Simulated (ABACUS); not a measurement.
# Run report: Sn, band-structure run

The run: band-structure run of Sn (Fd-3m, 2 atoms in the cell). Method and program: Kohn-Sham DFT of a periodic cell, PBE, PseudoDojo NC SR 0.4.1 PBE standard, no spin polarisation (ABACUS 3.10.1).

The structure derives from an entry of the Crystallography Open Database. It belongs to a series of runs on one base structure; here: bands on the converged density.

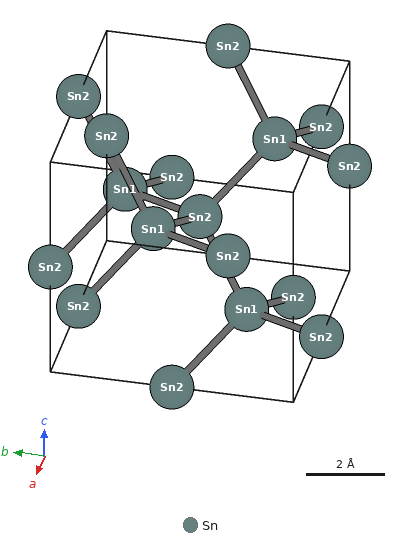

The input geometry (ball-and-stick view of the cell 4 times as large as that of the calculation, set on its symmetry axes, seen at an oblique angle; atoms are numbered from 1 in the order of the input). Near neighbours in the crystal (not all of them lie inside the picture): Sn has 4 Sn at 2.80 Å.

**The input**
```
INPUT_PARAMETERS
suffix              Sn
calculation         nscf
basis_type          lcao
pseudo_dir          ./
orbital_dir         ./
symmetry            -1
dft_functional      pbe
ecutwfc             100.0
pseudo_rcut         10
nspin               1
nbands              24
ks_solver           scalapack_gvx
smearing_method     fd
smearing_sigma      0.00367493
scf_thr             1e-07
scf_nmax            100
mixing_type         broyden
mixing_beta         0.7
init_chg            file
out_band            1
```

**File STRU**
```
ATOMIC_SPECIES
Sn 118.7100 Sn.upf

NUMERICAL_ORBITAL
Sn_confined-atom_8au_3s3p3d1f.orb

LATTICE_CONSTANT
1.8897261246

LATTICE_VECTORS
0.0000000000 3.2333428000 3.2333428000
3.2333428000 0.0000000000 3.2333428000
3.2333428000 3.2333428000 0.0000000000

ATOMIC_POSITIONS
Direct

Sn
0.0
2
0.7500000000 0.7500000000 0.7500000000 1 1 1
0.5000000000 0.5000000000 0.5000000000 1 1 1
```

**File KPT**
```
K_POINTS
12
Line
0.00000000 0.00000000 0.00000000 10 // G
0.50000000 0.00000000 0.50000000 10 // X
0.50000000 0.25000000 0.75000000 10 // W
0.37500000 0.37500000 0.75000000 10 // K
0.00000000 0.00000000 0.00000000 10 // G
0.50000000 0.50000000 0.50000000 10 // L
0.62500000 0.25000000 0.62500000 10 // U
0.50000000 0.25000000 0.75000000 10 // W
0.50000000 0.50000000 0.50000000 10 // L
0.37500000 0.37500000 0.75000000 1 // K
0.62500000 0.25000000 0.62500000 10 // U
0.50000000 0.00000000 0.50000000 1 // X
```

Launched with:
```bash
OMP_NUM_THREADS=1 mpirun -np 4 abacus > log
```

**What the program printed**
```
ABACUS v3.10.1

               Atomic-orbital Based Ab-initio Computation at UStc

 ------------------------------------------------------------------------------------

 READING GENERAL INFORMATION
                           global_out_dir = OUT.Sn/
                           global_in_card = INPUT
                               pseudo_dir = ./
                              orbital_dir = ./
                                    DSIZE = 4
                                    GSIZE = 1

 READING UNITCELL INFORMATION
                                    ntype = 1
                  lattice constant (Bohr) = 1.88973
              lattice constant (Angstrom) = 1

 READING ATOM TYPE 1
                               atom label = Sn
                      L=0, number of zeta = 3
                      L=1, number of zeta = 3
                      L=2, number of zeta = 3
                      L=3, number of zeta = 1
             number of atom for this type = 2

                        TOTAL ATOM NUMBER = 2
DIRECT COORDINATES
    atom                   x                   y                   z     mag                  vx                  vy                  vz
taud_Sn1            0.7500000000        0.7500000000        0.7500000000  0.0000        0.0000000000        0.0000000000        0.0000000000
taud_Sn2            0.5000000000        0.5000000000        0.5000000000  0.0000        0.0000000000        0.0000000000        0.0000000000

                          Volume (Bohr^3) = 456.228
                             Volume (A^3) = 67.6059

 Lattice vectors: (Cartesian coordinate: in unit of a_0)
                   +0            +3.23334            +3.23334
             +3.23334                  +0            +3.23334
             +3.23334            +3.23334                  +0
 Reciprocal vectors: (Cartesian coordinate: in unit of 2 pi/a_0)
            -0.154639           +0.154639           +0.154639
            +0.154639           -0.154639           +0.154639
            +0.154639           +0.154639           -0.154639
 The esolver type has been set to : ksdft_lcao

                PAO radial cut off (Bohr) = 10

 Read in pseudopotential file is Sn.upf
                     pseudopotential type = NC
          exchange-correlation functional = PBE
                 nonlocal core correction = 1
                        valence electrons = 14
                                     lmax = 2
                           number of zeta = 3
                     number of projectors = 6
                           L of projector = 0
                           L of projector = 0
                           L of projector = 1
                           L of projector = 1
                           L of projector = 2
                           L of projector = 2
     initial pseudo atomic orbital number = 18

 SETUP THE ELECTRONS NUMBER
            electron number of element Sn = 14
      total electron number of element Sn = 28
            AUTOSET number of electrons:  = 28
                           occupied bands = 14
                                   NLOCAL = 68
                                   NBANDS = 24
                                   NBANDS = 24
                                   NLOCAL = 68

%%%%%%%%%%%%%%%%%%%%%%%%%%%%%%%%%%%%%%%%%%%%%%%%%%%%%%%%%%%%%%%%%%%%%%%%%%%%%%%%%%%%%%%%%%%%%%%%%%%%%%%%%%
 Warning: the number of valence electrons in pseudopotential > 4 for Sn: [Kr] 4d10 5s2 5p2
 Pseudopotentials with additional electrons can yield (more) accurate outcomes, but may be less efficient.
 If you're confident that your chosen pseudopotential is appropriate, you can safely ignore this warning.
%%%%%%%%%%%%%%%%%%%%%%%%%%%%%%%%%%%%%%%%%%%%%%%%%%%%%%%%%%%%%%%%%%%%%%%%%%%%%%%%%%%%%%%%%%%%%%%%%%%%%%%%%%

 SETUP THE PLANE WAVE BASIS
 energy cutoff for charge/potential (unit:Ry) = 400
            fft grid for charge/potential = [ 60, 60, 60 ]
                        fft grid division = [ 3, 3, 3 ]
        big fft grid for charge/potential = [ 20, 20, 20 ]
                                     nbxx = 2000
                                     nrxx = 54000

 SETUP PLANE WAVES FOR CHARGE/POTENTIAL
                    number of plane waves = 61719
                         number of sticks = 2065

 PARALLEL PW FOR CHARGE/POTENTIAL
     PROC   COLUMNS(POT)             PW
        1            514          15431
        2            517          15429
        3            517          15430
        4            517          15429
 --------------- sum -------------------
        4           2065          61719
                            number of |g| = 504
                                  max |g| = 36.1567
                                  min |g| = 0.0717394

----------- Double Check Mixing Parameters Begin ------------
mixing_type: broyden
mixing_beta: 0.7
mixing_gg0: 1
mixing_gg0_min: 0.1
mixing_ndim: 8
----------- Double Check Mixing Parameters End ------------

 SETUP K-POINTS
                                    nspin = 1
                                   nkstot = 102
K-POINTS DIRECT COORDINATES
 KPOINTS    DIRECT_X    DIRECT_Y    DIRECT_Z  WEIGHT
       1  0.00000000  0.00000000  0.00000000  1.0000
       2  0.05000000  0.00000000  0.05000000  1.0000
       3  0.10000000  0.00000000  0.10000000  1.0000
       4  0.15000000  0.00000000  0.15000000  1.0000
       5  0.20000000  0.00000000  0.20000000  1.0000
       6  0.25000000  0.00000000  0.25000000  1.0000
       7  0.30000000  0.00000000  0.30000000  1.0000
       8  0.35000000  0.00000000  0.35000000  1.0000
       9  0.40000000  0.00000000  0.40000000  1.0000
      10  0.45000000  0.00000000  0.45000000  1.0000
      11  0.50000000  0.00000000  0.50000000  1.0000
      12  0.50000000  0.02500000  0.52500000  1.0000
      13  0.50000000  0.05000000  0.55000000  1.0000
      14  0.50000000  0.07500000  0.57500000  1.0000
      15  0.50000000  0.10000000  0.60000000  1.0000
      16  0.50000000  0.12500000  0.62500000  1.0000
      17  0.50000000  0.15000000  0.65000000  1.0000
      18  0.50000000  0.17500000  0.67500000  1.0000
      19  0.50000000  0.20000000  0.70000000  1.0000
      20  0.50000000  0.22500000  0.72500000  1.0000
      21  0.50000000  0.25000000  0.75000000  1.0000
      22  0.48750000  0.26250000  0.75000000  1.0000
      23  0.47500000  0.27500000  0.75000000  1.0000
      24  0.46250000  0.28750000  0.75000000  1.0000
      25  0.45000000  0.30000000  0.75000000  1.0000
      26  0.43750000  0.31250000  0.75000000  1.0000
      27  0.42500000  0.32500000  0.75000000  1.0000
      28  0.41250000  0.33750000  0.75000000  1.0000
      29  0.40000000  0.35000000  0.75000000  1.0000
      30  0.38750000  0.36250000  0.75000000  1.0000
[... 72 further k points ...]

           k-point number in this process = 102
       minimum distributed K point number = 102

[... K-POINTS CARTESIAN COORDINATES: 102 rows ...]

[... K-POINTS DIRECT COORDINATES: 102 rows ...]

 SETUP PLANE WAVES FOR WAVE FUNCTIONS
     energy cutoff for wavefunc (unit:Ry) = 100
              fft grid for wave functions = [ 60, 60, 60 ]
                    number of plane waves = 9185
                         number of sticks = 583

 PARALLEL PW FOR WAVE FUNCTIONS
     PROC   COLUMNS(POT)             PW
        1            146           2297
        2            146           2296
        3            146           2297
        4            145           2295
 --------------- sum -------------------
        4            583           9185

 SET NONLOCAL PSEUDOPOTENTIAL PROJECTORS
 max number of nonlocal projetors among all species is 6

 -------------------------------------------
 NONSELF-CONSISTENT
 -------------------------------------------

 SETUP SEARCHING RADIUS FOR PROGRAM TO SEARCH ADJACENT ATOMS
                  longest orb rcut (Bohr) = 8
   longest nonlocal projector rcut (Bohr) = 2.66
                     search radius (Bohr) = 21.3
              searching radius is (Bohr)) = 21.3
         searching radius unit is (Bohr)) = 1.89
                         PeriodicBoundary = 1
                        Radius(unit:lat0) = 11.3
                                   glayer = [ 5, 5, 5 ]
                             glayer_minus = [ 4, 4, 4 ]

Find the coordinate range of the input atom(unit:lat0).
                                  min_tau = [ -22.6, -22.6, -22.6 ]
                                  max_tau = [ 30.7, 30.7, 30.7 ]
                                BoxNumber = [ 9, 9, 9 ]

 SETUP EXTENDED REAL SPACE GRID FOR GRID INTEGRATION
                          real space grid = [ 60, 60, 60 ]
                 big cell numbers in grid = [ 20, 20, 20 ]
             meshcell numbers in big cell = [ 3, 3, 3 ]
                        extended fft grid = [ 23, 23, 23 ]
                dimension of extened grid = [ 67, 67, 67 ]
                            UnitCellTotal = 125
              Atom number in sub-FFT-grid = 2
    Local orbitals number in sub-FFT-grid = 68
                                ParaV.nnr = 84966
                                 init_chg = file
 try to read charge from file
 Read in the charge density: OUT.Sn//Sn-CHARGE-DENSITY.restart

 LCAO ALGORITHM --------------- ION=   1  ELEC=   1--------------------------------
[... levels at 102 k points of this process ...]

 Density error is 0.00000000000
----------------------------------------------------------
     Energy           Rydberg                 eV
----------------------------------------------------------
 E_KohnSham     -315.2278443789      -4288.8948518100
 E_KS(sigma->0) -315.2274563647      -4288.8895726056
 E_Harris       -315.2278443789      -4288.8948518100
 E_band         -17.5708680683       -239.0639245350
 E_one_elec     -141.2406461668      -1921.6775770704
 E_Hartree      87.0030192926        1183.7368055834
 E_xc           -88.1924618648       -1199.9200020094
 E_Ewald        -172.7969796114      -2351.0235199047
 E_entropy(-TS) -0.0007760285        -0.0105584089
 E_descf        0.0000000000         0.0000000000
 E_exx          0.0000000000         0.0000000000
 E_Fermi        0.6094559281         8.2920733014
----------------------------------------------------------

 charge density convergence is achieved
 final etot is -4288.8948518 eV
 EFERMI = 8.2920733014 eV

 STATE ENERGY(eV) AND OCCUPATIONS    NSPIN == 1
 1/102 kpoint (Cartesian) = 0.0000 0.0000 0.0000 (1941 pws)
       1       -13.5551      0.0196078
       2       -13.5551      0.0196078
       3       -13.5551      0.0196078
       4       -13.4930      0.0196078
       5       -13.4930      0.0196078
       6       -13.1778      0.0196078
       7       -13.1778      0.0196078
       8       -13.1778      0.0196078
       9       -13.1672      0.0196078
      10       -13.1672      0.0196078
      11       -2.43313      0.0196078
      12        7.72867      0.0196076
      13        8.30777     0.00827713
      14        8.30777     0.00827713
      15        8.30777     0.00827713
      16        10.4056    8.60314e-21
      17        10.4056    8.60314e-21
      18        10.4056    8.60314e-21
      19        13.8753    6.26514e-51
      20        16.1924    4.69105e-71
      21        16.1924    4.69105e-71
      22        16.8439    1.02860e-76
      23        16.8439    1.02860e-76
      24        16.8439    1.02860e-76

 2/102 kpoint (Cartesian) = 0.0000 0.015464 0.0000 (1937 pws)
       1       -13.5572      0.0196078
       2       -13.5566      0.0196078
       3       -13.5566      0.0196078
       4       -13.4910      0.0196078
       5       -13.4870      0.0196078
       6       -13.1937      0.0196078
       7       -13.1757      0.0196078
       8       -13.1757      0.0196078
       9       -13.1691      0.0196078
      10       -13.1560      0.0196078
      11       -2.40782      0.0196078
      12        7.15807      0.0196078
      13        8.14672      0.0185920
      14        8.14672      0.0185920
      15        8.85977    2.29849e-07
      16        10.3034    6.64471e-20
      17        10.6085    1.48625e-22
      18        10.6085    1.48625e-22
      19        13.9345    1.91835e-51
      20        15.5719    1.14928e-65
      21        16.2222    2.58336e-71
      22        16.9141    2.52496e-77
      23        16.9141    2.52496e-77
      24        17.4451    6.16840e-82

 3/102 kpoint (Cartesian) = 0.0000 0.030928 0.0000 (1937 pws)
       1       -13.5611      0.0196078
       2       -13.5608      0.0196078
       3       -13.5608      0.0196078
       4       -13.4849      0.0196078
       5       -13.4713      0.0196078
       6       -13.2180      0.0196078
       7       -13.1749      0.0196078
       8       -13.1696      0.0196078
       9       -13.1696      0.0196078
      10       -13.1458      0.0196078
      11       -2.31860      0.0196078
      12        6.37785      0.0196078
      13        7.78410      0.0196071
      14        7.78410      0.0196071
      15        9.57065    1.53771e-13
      16        10.0496    1.06415e-17
      17        11.0958    8.69235e-27
      18        11.0958    8.69235e-27
      19        14.2762    2.06309e-54
      20        14.7775    9.14337e-59
      21        16.3117    4.31326e-72
      22        17.1259    3.65547e-79
      23        17.1259    3.65547e-79
      24        18.1861    2.25998e-88

 4/102 kpoint (Cartesian) = 0.0000 0.046392 0.0000 (1932 pws)
       1       -13.5672      0.0196078
       2       -13.5672      0.0196078
       3       -13.5636      0.0196078
       4       -13.4748      0.0196078
       5       -13.4495      0.0196078
       6       -13.2459      0.0196078
       7       -13.1845      0.0196078
       8       -13.1603      0.0196078
       9       -13.1603      0.0196078
      10       -13.1407      0.0196078
      11       -2.16029      0.0196078
      12        5.59566      0.0196078
      13        7.36818      0.0196078
      14        7.36818      0.0196078
      15        9.74433    4.76791e-15
      16        10.1690    9.76464e-19
      17        11.7170    3.50104e-32
      18        11.7170    3.50104e-32
      19        14.1549    2.33778e-53
      20        14.8843    1.08010e-59
      21        16.4609    2.18066e-73
      22        17.4825    2.92107e-82
      23        17.4825    2.92107e-82
      24        18.7930        0.00000

 5/102 kpoint (Cartesian) = 0.0000 0.061855 0.0000 (1926 pws)
       1       -13.5749      0.0196078
       2       -13.5749      0.0196078
       3       -13.5628      0.0196078
       4       -13.4612      0.0196078
       5       -13.4238      0.0196078
       6       -13.2767      0.0196078
       7       -13.1976      0.0196078
       8       -13.1489      0.0196078
       9       -13.1489      0.0196078
      10       -13.1410      0.0196078
      11       -1.93565      0.0196078
      12        4.82499      0.0196078
      13        6.96553      0.0196078
      14        6.96553      0.0196078
      15        9.45394    1.58711e-12
      16        10.5038    1.20773e-21
      17        12.4021    3.92133e-38
      18        12.4021    3.92133e-38
      19        13.8927    4.42707e-51
      20        15.6511    2.35968e-66
      21        16.6701    3.32724e-75
      22        17.9897    1.14759e-86
      23        17.9897    1.14759e-86
      24        19.3041        0.00000

 6/102 kpoint (Cartesian) = 0.0000 0.077319 0.0000 (1936 pws)
       1       -13.5831      0.0196078
       2       -13.5831      0.0196078
       3       -13.5579      0.0196078
       4       -13.4442      0.0196078
       5       -13.3954      0.0196078
       6       -13.3093      0.0196078
       7       -13.2138      0.0196078
       8       -13.1468      0.0196078
       9       -13.1367      0.0196078
      10       -13.1367      0.0196078
      11       -1.64708      0.0196078
      12        4.06943      0.0196078
      13        6.60395      0.0196078
      14        6.60395      0.0196078
      15        9.21050    2.06565e-10
      16        10.4741    2.18602e-21
      17        13.1197    2.29008e-44
      18        13.1197    2.29008e-44
      19        14.1039    6.47704e-53
      20        16.5047    9.09016e-74
      21        16.9395    1.52139e-77
      22        18.6561        0.00000
      23        18.6561        0.00000
      24        19.8383        0.00000

[... levels at 96 further k points ...]

 --------------------------------------------
 !FINAL_ETOT_IS -4288.894851810036 eV
 --------------------------------------------

 Output bands in file: OUT.Sn/BANDS_1.dat
```

**Summary**

```csv
quantity,value
outcome,converged
space group (tolerance 0.01 Å),Fd-3m (227)
electrons treated,28
Fermi energy of the self-consistent step,8.216 eV
hardware,"4 threads of AMD EPYC (Zen 4), 16 GiB of memory available, shared host"
wall time,1.8 s (CPU time 7 s)
peak memory,0.48 GiB
```

**Notes**

Points of doubt noted for this run: home made orbitals.
